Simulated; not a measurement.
# Single-point calculation of FeCo

The run: single-point calculation of FeCo (Pm-3m, 6 atoms in the cell). Method and program: DFT LDA, scalar-relativistic, plane waves, PAW, PAW set soft_1, spin-polarised.

The structure derives from an entry of the Crystallography Open Database. Figures and captions count atoms from 1; the log counts them from 0 in places.

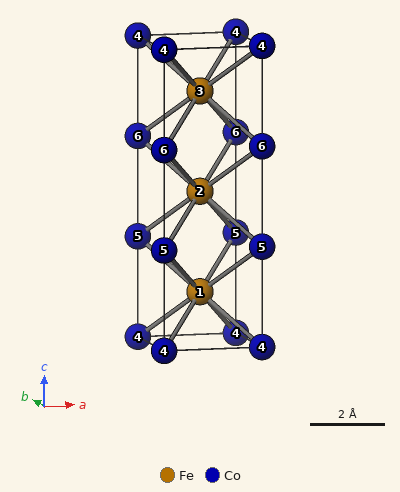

Figure 1. The structure as given in the input (ball-and-stick view of the cell of the calculation, seen slightly off an axis; atoms are numbered from 1 in the order of the input).

**The input**
```yaml
crystal:
  lattice:
    - [0.0, -2.7646707759, 0.0]
    - [0.0, 0.0, -2.7646707759]
    - [8.2940123276, 0.0, 0.0]
  atoms:
    - { symbol: Fe, position: [0.5, 0.5, 0.1666666667], spin: 2.86 }
    - { symbol: Fe, position: [0.5, 0.5, 0.5], spin: 2.86 }
    - { symbol: Fe, position: [0.5, 0.5, 0.8333333333], spin: 2.86 }
    - { symbol: Co, position: [0.0, 0.0, 0.0], spin: 1.93 }
    - { symbol: Co, position: [0.0, 0.0, 0.3333333333], spin: 1.93 }
    - { symbol: Co, position: [0.0, 0.0, 0.6666666667], spin: 1.93 }
basis:
  ecutwfc: 520.0
kpoints:
  mp_grid: { grid: [16, 16, 6] }
hamiltonian:
  xc: lda
  pseudopotentials: { kind: paw, paw: { folder: soft_1 } }
scf:
  occupations: { method: gaussian, width: 0.15 }
output:
  forces: true
  stress: true
  eigenvalues: true
  populations: true
  write_density: true
  write_potential: true
  elf: true
  volumetric_format: npy
magnetization:
  spin_polarized: true
```

Hardware: 4 threads of Arm Neoverse V2, 24 GiB of memory available, shared host.

Command:
```bash
dft run input.yaml --threads 4 --pin off --max-ram 8192MiB --backend cpu --events-out ev --progress --plain --runs-dir out
```

**What the program printed**
```
Warning: [file] the record states the generating functional pbe (its physics header spells it `PBE`), which answers neither for hamiltonian.xc's functional nor for the lda family's — results may be inconsistent (PPs are generated against a specific XC)
Warning: [file] the record states the generating functional pbe (its physics header spells it `PBE`), which answers neither for hamiltonian.xc's functional nor for the lda family's — results may be inconsistent (PPs are generated against a specific XC)
Engine: dft, aarch64-unknown-linux-gnu
Pseudopotentials: kind: paw
Pseudopotential: Fe, paw, valence charge 16, recommended cutoff 420 eV (normal), [file]
Pseudopotential: Co, paw, valence charge 17, recommended cutoff 420 eV (normal), [file]
Functional definition: SPW92
  exchange = slater_x
  correlation = pw_c
Crystal: 6 atoms, lattice volume = 63.394 Å³
Basis set: ecut = 520 eV, 1695 PW (Γ)
Bands: 69, of which v1, the nominal top of the filled ones, is band 50 counted from 1 (49 counted from 0)
Symmetry: 48 space group operations
Space group: Pm-3m (ITA 221), of the structure as read, at distance tolerance 4.0e-5 Å
Magnetic group: BNS 221.92 (UNI 1594), of the structure as read, at distance tolerance 4.0e-5 Å
k-points: 180 of 1536
Non-local potential: Fe, projectors of the file, l = 0: 3, l = 1: 2, l = 2: 3, l = 3: 1
Non-local potential: Co, projectors of the file, l = 0: 3, l = 1: 2, l = 2: 3, l = 3: 1
PAW form: soft (Blöchl's): semilocal exchange-correlation on the pseudo side does not see the compensation charge
PAW frozen core: Fe, regenerated for the run's functional, and the local potential with it (the file was generated under x = pbe(κ = 0.804, μ = 0.2195149727645171), c = pbe(β = 0.06672455060314922))
PAW frozen core: Co, regenerated for the run's functional, and the local potential with it (the file was generated under x = pbe(κ = 0.804, μ = 0.2195149727645171), c = pbe(β = 0.06672455060314922))
PAW one-centre angular grid: Fe, 590 points (default); XC on 64 Gauss nodes
PAW one-centre angular grid: Co, 590 points (default); XC on 64 Gauss nodes
Initial density: superposition of atomic densities (chi_scale 0.1, normalization cell)
Starting moments: Σ|m| = 14.37 μB on 6 of 6 sites
Initial wavefunctions: pseudopotential atomic-orbital guess
Functional: x = slater, c = lda
SCF iter   1: F=—  HF=-28447.019147 eV  |F-HF|=—  |Δ(HF+E_count)|=         —  Δρ=8.66e-2 (↑6.17e-2 ↓8.66e-2)  dr2=8.16e0  dr2_m=4.71e-1  M=13.032 μB ∫|m|=13.151 μB  β_m=0.30  ethr=3.10e-3  ⟨swp⟩=5.1  Hψ=80174  notcnv=0  defer=403
Mixer restart at iter 1: flushing history
preconditioner: auto → Kerker (q_TF=auto, 2.939 Å⁻¹)  [metal: Δε(μ)=0.002 eV  Ē_g=9.142 eV  σ=0.150 eV  W_gap=0.01  n_scr=26 (ndim 8)  ℏωp=33.3 eV  f_vac=0.000  D(μ)=5.82/eV (n_scr^D=74)]
spin=Collinear: Kerker preconditioning applied to the charge; magnetization (m = ρ↑ − ρ↓) channel mixes plain (no charge-response kernel on spin).
SCF iter   2: F=—  HF=-28443.910225 eV  |F-HF|=—  |Δ(HF+E_count)|=    3.11e0  Δρ=4.27e-2 (↑1.95e-2 ↓4.27e-2)  dr2=7.86e-1  dr2_m=3.85e-1  M=13.486 μB ∫|m|=13.672 μB  β_m=0.35  ethr=3.10e-3  ⟨swp⟩=2.9  Hψ=43383  notcnv=0  defer=2879
SCF iter   3: F=—  HF=-28445.613816 eV  |F-HF|=—  |Δ(HF+E_count)|=    1.70e0  Δρ=2.07e-2 (↑2.07e-2 ↓1.94e-2)  dr2=1.33e-1  dr2_m=1.56e-1  M=13.386 μB ∫|m|=13.640 μB  β_m=0.58  ethr=7.94e-4  ⟨swp⟩=2.0  Hψ=29966  notcnv=0  defer=2873
SCF iter   4: F=—  HF=-28447.537931 eV  |F-HF|=—  |Δ(HF+E_count)|=    1.92e0  Δρ=1.93e-2 (↑1.93e-2 ↓1.75e-2)  dr2=4.25e-1  dr2_m=2.99e-2  M=13.165 μB ∫|m|=13.490 μB  β_m=0.71  ethr=1.35e-4  ⟨swp⟩=2.5  Hψ=41784  notcnv=0  defer=2873
SCF iter   5: F=—  HF=-28448.004817 eV  |F-HF|=—  |Δ(HF+E_count)|=   4.67e-1  Δρ=1.48e-2 (↑1.48e-2 ↓6.72e-3)  dr2=1.84e-1  dr2_m=1.11e-2  M=13.052 μB ∫|m|=13.415 μB  β_m=0.63  ethr=1.35e-4  ⟨swp⟩=2.4  Hψ=45434  notcnv=0  defer=2877
SCF iter   6: F=—  HF=-28448.045180 eV  |F-HF|=—  |Δ(HF+E_count)|=   4.04e-2  Δρ=4.22e-3 (↑4.22e-3 ↓1.38e-3)  dr2=1.09e-2  dr2_m=2.54e-3  M=12.980 μB ∫|m|=13.350 μB  β_m=0.82  ethr=1.35e-4  ⟨swp⟩=2.3  Hψ=40950  notcnv=0  defer=2922
SCF iter   7: F=—  HF=-28448.054292 eV  |F-HF|=—  |Δ(HF+E_count)|=   9.11e-3  Δρ=1.59e-3 (↑5.37e-4 ↓1.59e-3)  dr2=1.91e-3  dr2_m=3.05e-4  M=12.956 μB ∫|m|=13.336 μB  β_m=0.72  ethr=1.10e-5  ⟨swp⟩=2.1  Hψ=34964  notcnv=0  defer=2902
SCF iter   8: F=—  HF=-28448.053861 eV  |F-HF|=—  |Δ(HF+E_count)|=   4.31e-4  Δρ=6.46e-4 (↑3.69e-4 ↓6.46e-4)  dr2=1.81e-4  dr2_m=9.01e-5  M=12.955 μB ∫|m|=13.334 μB  β_m=0.86  ethr=1.93e-6  ⟨swp⟩=1.9  Hψ=31357  notcnv=0  defer=2892
SCF iter   9: F=—  HF=-28448.054123 eV  |F-HF|=—  |Δ(HF+E_count)|=   2.62e-4  Δρ=3.49e-4 (↑1.47e-4 ↓3.49e-4)  dr2=8.04e-5  dr2_m=1.46e-5  M=12.949 μB ∫|m|=13.329 μB  β_m=0.93  ethr=1.83e-7  ⟨swp⟩=2.0  Hψ=34154  notcnv=0  defer=2885
SCF iter  10: F=—  HF=-28448.054139 eV  |F-HF|=—  |Δ(HF+E_count)|=   1.52e-5  Δρ=1.04e-4 (↑7.47e-5 ↓1.04e-4)  dr2=1.27e-5  dr2_m=5.77e-7  M=12.950 μB ∫|m|=13.329 μB  β_m=0.96  ethr=8.12e-8  ⟨swp⟩=1.6  Hψ=28789  notcnv=0  defer=2891
SCF iter  11: F=—  HF=-28448.054138 eV  |F-HF|=—  |Δ(HF+E_count)|=   9.95e-7  Δρ=3.58e-5 (↑1.95e-5 ↓3.58e-5)  dr2=1.18e-6  dr2_m=1.30e-7  M=12.950 μB ∫|m|=13.330 μB  β_m=0.98  ethr=1.28e-8  ⟨swp⟩=2.1  Hψ=35273  notcnv=0  defer=2893
SCF iter  12: F=—  HF=-28448.054138 eV  |F-HF|=—  |Δ(HF+E_count)|=   1.03e-7  Δρ=1.71e-5 (↑7.90e-6 ↓1.71e-5)  dr2=2.78e-7  dr2_m=1.58e-8  M=12.950 μB ∫|m|=13.329 μB  β_m=0.94  ethr=1.19e-9  ⟨swp⟩=2.0  Hψ=34129  notcnv=0  defer=2893
SCF iter  13: F=—  HF=-28448.054138 eV  |F-HF|=—  |Δ(HF+E_count)|=   4.46e-9  Δρ=2.07e-6 (↑1.15e-6 ↓2.07e-6)  dr2=2.09e-9  dr2_m=8.98e-10  M=12.950 μB ∫|m|=13.329 μB  β_m=0.97  ethr=2.81e-10  ⟨swp⟩=2.0  Hψ=31710  notcnv=0  defer=2892
SCF iter  14: F=-28448.054138 eV  HF=-28448.054138 eV  |F-HF|=1.52e-9  |Δ(HF+E_count)|=  2.44e-10  Δρ=1.78e-6 (↑1.51e-7 ↓1.78e-6)  dr2=1.92e-9  dr2_m=4.91e-10  M=12.950 μB ∫|m|=13.329 μB  ethr=2.11e-12  ⟨swp⟩=10.5  Hψ=164190  notcnv=0
SCF 1 converged in 14 iterations: F = -28448.054138 eV  dr2 = 1.92e-9
  greatest PAW one-centre occupation: 1.003 electrons in one spin orbital (limit 2), on the Co atom at site 5 (counted from 0), in its partial waves of l = 1
```

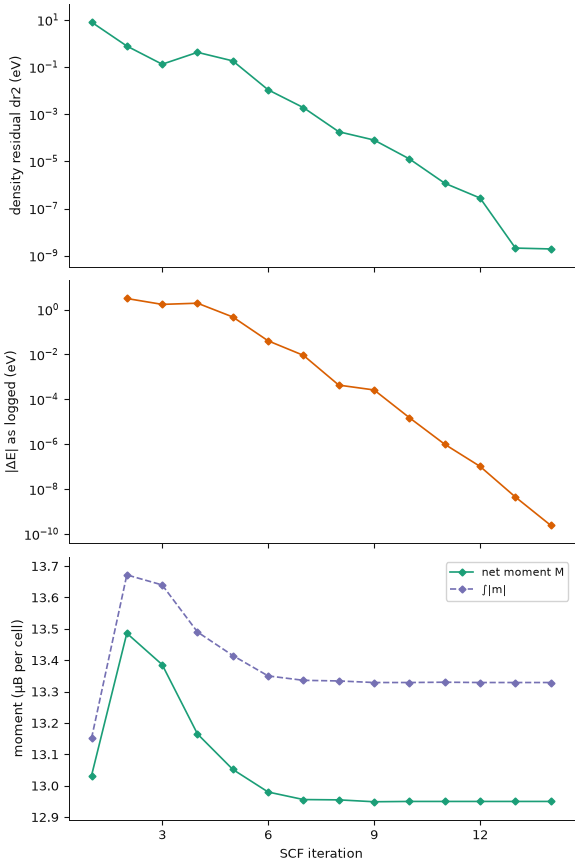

Figure 2. Convergence of the self-consistent field: density residual dr2, size of the energy change and magnetic moment against the SCF iteration. The residual comes down, with one marked jump up, by a factor of about 3, at step 4. The net moment goes from 13.0 to 12.9 μB per cell.

```
SCF converged after 14 iterations
Magnetization: 12.9499 μB (55.9749 up, 43.0251 down)
Absolute magnetization: 13.3332 μB (∫|ρ↑−ρ↓|, with the PAW one-centre terms)
Spin contamination: 0.1388 ħ² per cell (⟨S²⟩ above its minimum at these occupations)
Per-site moments (μB) at R_I (Å): [(2.585383919075934, 0.9876384890708377), (2.5853839190759333, 0.9876384890708375), (2.585383919075934, 0.9876384890708377), (1.7512241327015834, 0.9876384890708377), (1.751224132701583, 0.9876384890708377), (1.7512241327015834, 0.9876384890708375)]
Free energy (F): -28448.054138 eV
Harris-Foulkes:  -28448.054138 eV  (|F-HF|=1.52e-9)
Internal energy: -28447.994606 eV  (E = F + TS)
E sigma→0 (E₀):  -28448.024372 eV
Entropy (-TS):   -0.059532 eV (-9.922 meV/atom)
Fermi energy:    19.729140 eV
--- Per-component energies (eV) ---
  E_band       = -1283.320641
  E_kinetic    = 1874.422401
  E_local      = -13943.285421  (includes V_loc(G=0)·N_el)
  E_nonlocal   = 2198.862791
  E_hartree    = 6005.503806
  E_xc         = -608.981607
  E_vxc        = -786.596201  (∫ρ·V_xc dr)
  E_paw        = -8487.721938  (= ΣΔE_a)
  E_vpaw       = -2637.731017  (= ΣTr[D̂ρ^β])
  E_aug_tail   = -0.002831  (compensation charges beyond the density's cutoff)
  E_ewald      = -15489.251170
  E_core_change = 2.459363  (= ΣΔE_core)
  E_smearing   = -0.059532  (= −TS)
  E_closure    = -0.000000  (closes the sum)
  Σ components = -28448.054138   (vs F -28448.054138, Δ=0.00e0)
--- Forces (eV/Å), atoms counted from 1 ---
  atom   1  Fe     0.00000000     0.00000000    -0.00000000
  atom   2  Fe     0.00000000    -0.00000000     0.00000000
  atom   3  Fe     0.00000000    -0.00000000     0.00000000
  atom   4  Co     0.00000000     0.00000000     0.00000000
  atom   5  Co     0.00000000     0.00000000     0.00000000
  atom   6  Co    -0.00000000     0.00000000    -0.00000000
  max |Σ_I F_I| component: 1.37e-24 eV/Å
--- Stress (GPa, compression-positive) ---
       -0.141895       0.000000      -0.000000
       -0.000000      -0.126151      -0.000000
        0.000000       0.000000      -0.126151
  P = ⅓ Tr σ = -0.1314 GPa (-1.314 kbar)
--- Band table (eV; the first three rows and the last of 360) ---
  k-point 0 ↑: bands = ["-75.8704", "-75.8663", "-75.8663", "-68.1888", "-68.1836", "-68.1836", "-39.5575", "-39.5575", "-39.5184", "-39.5184", "-39.5184", "-39.5117", "-39.5117", "-39.5117", "-39.5117", "-34.6435", "-34.6435", "-34.5727", "-34.5723", "-34.5723", "-34.5716", "-34.5716", "-34.5716", "-34.5716", "10.1263", "12.3307", "12.3307", "14.0133", "14.0134", "14.6548", "14.6548", "14.9863", "14.9863", "16.6155", "16.6155", "16.6156", "16.7130", "16.7130", "16.7130", "16.7130", "17.0092", "17.0092", "17.2316", "17.2316", "17.8117", "17.8117", "17.8117", "17.8117", "18.0287", "18.0289", "18.4386", "18.4386", "18.5252", "18.5252", "19.1846", "19.1846", "19.1848", "22.0919", "22.0919", "29.2974", "29.2974", "29.2974", "33.1457", "33.1457", "33.1457", "33.1457", "35.3739", "35.3740", "36.0757"]
  k-point 1 ↑: bands = ["-75.8702", "-75.8672", "-75.8656", "-68.1886", "-68.1848", "-68.1827", "-39.5645", "-39.5490", "-39.5200", "-39.5181", "-39.5181", "-39.5132", "-39.5132", "-39.5106", "-39.5106", "-34.6560", "-34.6282", "-34.5755", "-34.5723", "-34.5723", "-34.5718", "-34.5718", "-34.5715", "-34.5715", "10.1937", "11.7114", "12.9841", "14.0425", "14.0432", "14.5575", "14.6510", "14.7054", "15.2996", "16.6148", "16.6148", "16.6342", "16.6594", "16.6594", "16.6866", "16.7976", "16.7976", "17.0546", "17.3012", "17.4276", "17.5331", "17.5331", "17.9981", "18.0409", "18.1140", "18.1140", "18.3114", "18.3214", "18.6137", "18.7117", "19.1260", "19.1260", "19.1645", "20.9652", "23.3888", "28.8123", "29.4264", "29.4264", "32.0996", "32.0996", "34.2876", "34.2876", "35.3914", "35.7391", "35.8452"]
  k-point 2 ↑: bands = ["-75.8697", "-75.8681", "-75.8651", "-68.1880", "-68.1859", "-68.1821", "-39.5690", "-39.5400", "-39.5245", "-39.5173", "-39.5173", "-39.5147", "-39.5147", "-39.5098", "-39.5098", "-34.6642", "-34.6118", "-34.5838", "-34.5722", "-34.5722", "-34.5719", "-34.5719", "-34.5714", "-34.5714", "10.3942", "11.1666", "13.6119", "14.1290", "14.1291", "14.4116", "14.4648", "14.4897", "15.6353", "16.3446", "16.6141", "16.6141", "16.6300", "16.6300", "16.6893", "16.9025", "16.9183", "16.9183", "17.2894", "17.2894", "17.5530", "17.6331", "17.9066", "18.0768", "18.1108", "18.2125", "18.4232", "18.4232", "18.8702", "18.8739", "18.9606", "18.9606", "19.1043", "20.0717", "24.7983", "27.6628", "29.8022", "29.8022", "31.1735", "31.1735", "35.4442", "35.5049", "35.5049", "35.6668", "36.4751"]
  k-point 179 ↓: bands = ["-73.7864", "-73.7864", "-73.7827", "-65.2328", "-65.2328", "-65.2264", "-37.5724", "-37.5724", "-37.5724", "-37.5724", "-37.5619", "-37.5616", "-37.5616", "-37.5161", "-37.5161", "-31.8119", "-31.8115", "-31.8115", "-31.8095", "-31.8095", "-31.8095", "-31.8095", "-31.7383", "-31.7383", "15.5577", "15.5577", "15.5764", "15.5764", "16.9041", "16.9041", "16.9043", "17.0554", "17.0554", "17.0554", "17.0554", "17.2422", "17.2422", "17.2424", "18.8035", "18.8035", "18.8035", "18.8035", "20.1446", "20.1446", "20.1585", "20.1585", "20.1776", "20.1777", "20.6396", "20.6396", "21.1958", "21.1958", "21.2352", "21.2355", "23.3115", "23.3115", "23.3115", "23.3115", "28.1548", "28.1548", "28.2330", "28.2330", "28.9333", "28.9333", "28.9333", "29.2971", "29.2971", "29.2973", "30.2759"]
--- Löwdin populations: 6 sites ---
  site symbol       q [e]    m [muB]
     0     Fe     15.7757     2.6661
     1     Fe     15.7757     2.6661
     2     Fe     15.7757     2.6661
     3     Co     16.7674     1.7536
     4     Co     16.7674     1.7536
     5     Co     16.7674     1.7536
  spilling = 0.013845 (of n_electrons = 99.000000)
```

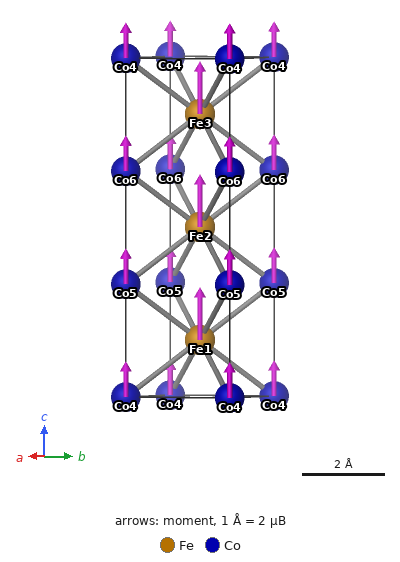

Figure 3. Magnetic moments of the sites as pink arrows (ball-and-stick view of the cell of the calculation, seen at an oblique angle; atoms are numbered from 1 in the order of the input); small moments hardly show. The run is collinear, so the axis drawn is arbitrary. Site moments: all 3 Fe atoms (2.59 μB); all 3 Co atoms (1.75 μB). They are counted near the atoms and needn't add up to the moment of the cell.

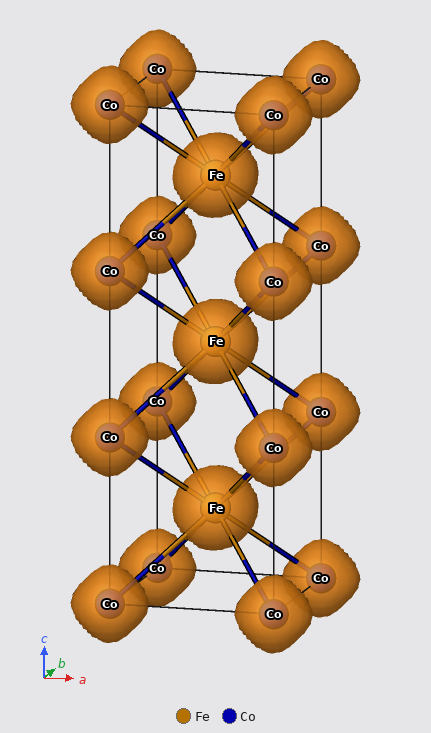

Figure 4. Isosurfaces of the magnetisation density (up minus down) at +0.5 (orange) and −0.5 e/Å³ (purple), seen slightly off an axis. Sticks mark near contacts. The outline is the calculation cell. The cell of the calculation (6 atoms) carries 12.9 μB net. Only one sign reaches the isovalue. In a PAW calculation such maps are meaningful between the atoms, not at the nuclei.

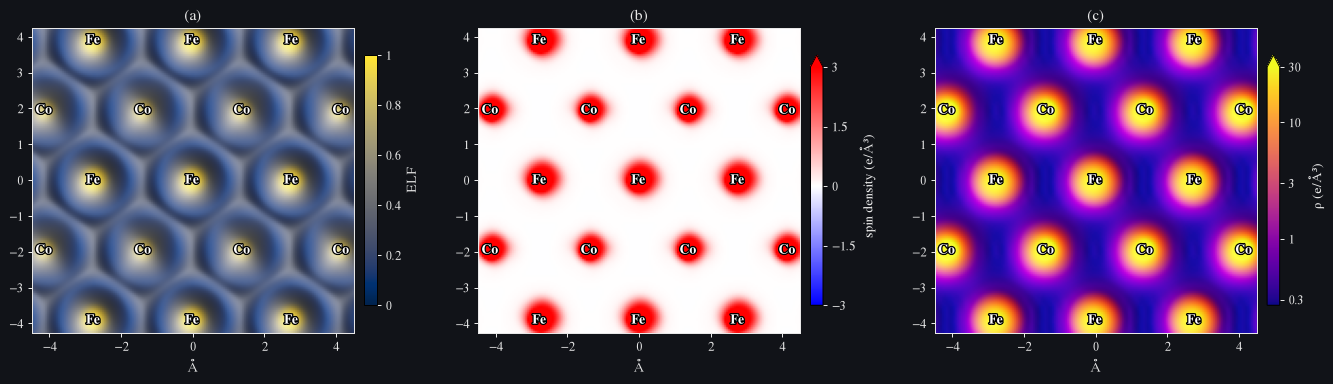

Figure 5. (a) ELF; (b) magnetisation density (up minus down); (c) valence electron density on the (110) plane of the calculation cell. Fe–Co (2.39 Å): the density is about 0.39 e/Å³ at the midpoint; the ELF is about 0.25 at the midpoint; no localised pair between them. Away from the nuclei the density in this plane falls to 0.27 e/Å³ at its lowest. The strong features right at Fe and Co lie inside the PAW spheres (semicore, d or f shells) and say nothing about bonding. The cell of the calculation (6 atoms) carries 12.9 μB net.

**Summary**

- outcome: converged
- space group (tolerance 0.01 Å): Pm-3m (221)
- electrons treated: 99
- free energy: −28448.0541 eV
- Fermi energy: 19.729 eV
- gap on the k-point mesh: none (metallic)
- net moment of the cell: 12.95 μB
- integrated absolute moment: 13.33 μB
- pressure: −0.13 GPa
- largest force (length of the vector): under 0.001 eV/Å
- wall time: 62 s (CPU time 4 min)
- peak memory: 1.5 GiB

**Remarks**

The electronic state found may not be the lowest one. The program warns: the PAW datasets were made with another functional.
